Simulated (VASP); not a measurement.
# Electronic density of states of PbF₂

Fluorocronite (PbF₂) (space group Fm3̄m, No. 225), a = 5.940 Å. Computed with rev-vdW-DF2 in VASP (11 × 11 × 11 k-points). The cell was relaxed with rev-vdW-DF2. Zero is the top of the valence band.

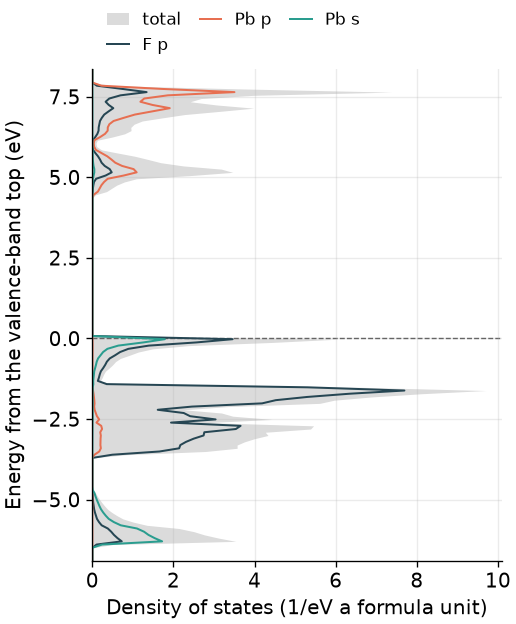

**How wide is the gap?** 4.41 eV.

**Which orbitals make up the uppermost eV of the valence band?** Mostly F p (about 60 %), then Pb s (25 %).

**What makes up the first eV above the gap?** Mainly Pb p (about 35 %).

Gaps from rev-vdW-DF2 tend to be too small. The curves by orbital and the shares of the total count only what lies inside spheres round the atoms; the rest lies between them. Spin–orbit coupling is left out; with Pb in the crystal it would split and shift some of these bands, gaps included. PbF₂ is reported in other crystal structures too.

Run time: 60 s on 2 MPI ranks of Intel Xeon 6975P-C (Granite Rapids), shared host (VASP, SCF and DOS, rev-vdW-DF2, PbF2, 3 atoms, k-mesh 11×11×11, cutoff 520 eV).
